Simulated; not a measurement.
# Magnons of YCr₂Si₂C

YCr₂Si₂C (space group P4/mmm, No. 123); a = 3.965 Å and c = 5.257 Å. Magnons computed with LDA, from exchange couplings between the atomic moments.

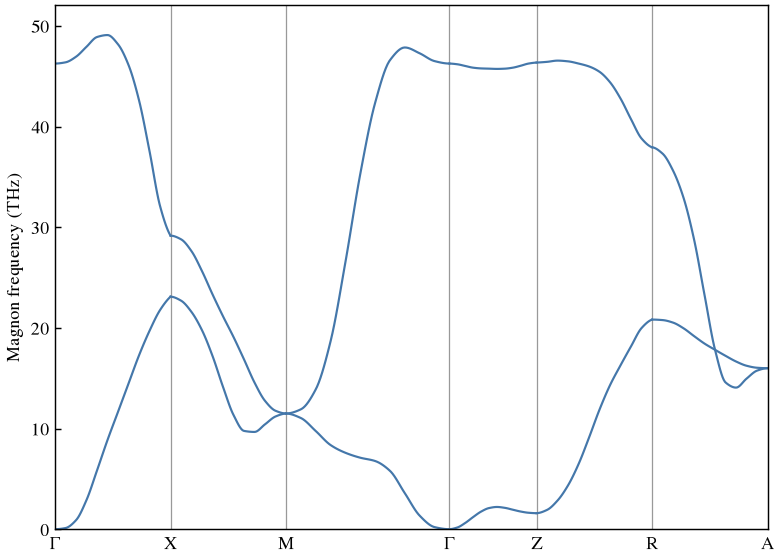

The order computed is ferromagnetic, with moments of 0.39 μB on Cr. It is the lowest of the few orders that were tried for this material, which needn't be the order found in nature. Two branches, one for each magnetic atom of the cell, reach up to 49.09 THz, between Γ and X, about 45 % of the way from Γ. From Γ towards X the energy starts as the square of the wavevector, as it should in a ferromagnet. The calculation is adiabatic: no gap from magnetic anisotropy, and no damping, which in a metal can wash out the upper branches.

Whether YCr₂Si₂C takes this structure at room conditions isn't tested here.

Run time: 13 min on 4 threads of Arm Neoverse V1, shared host (SCF, exchange couplings and bands, from a saved state, LDA, spin-polarised, YCr2Si2C, 6 atoms, k-mesh 8×8×6, cutoff 420 eV). The earlier runs whose files it reads are not counted.
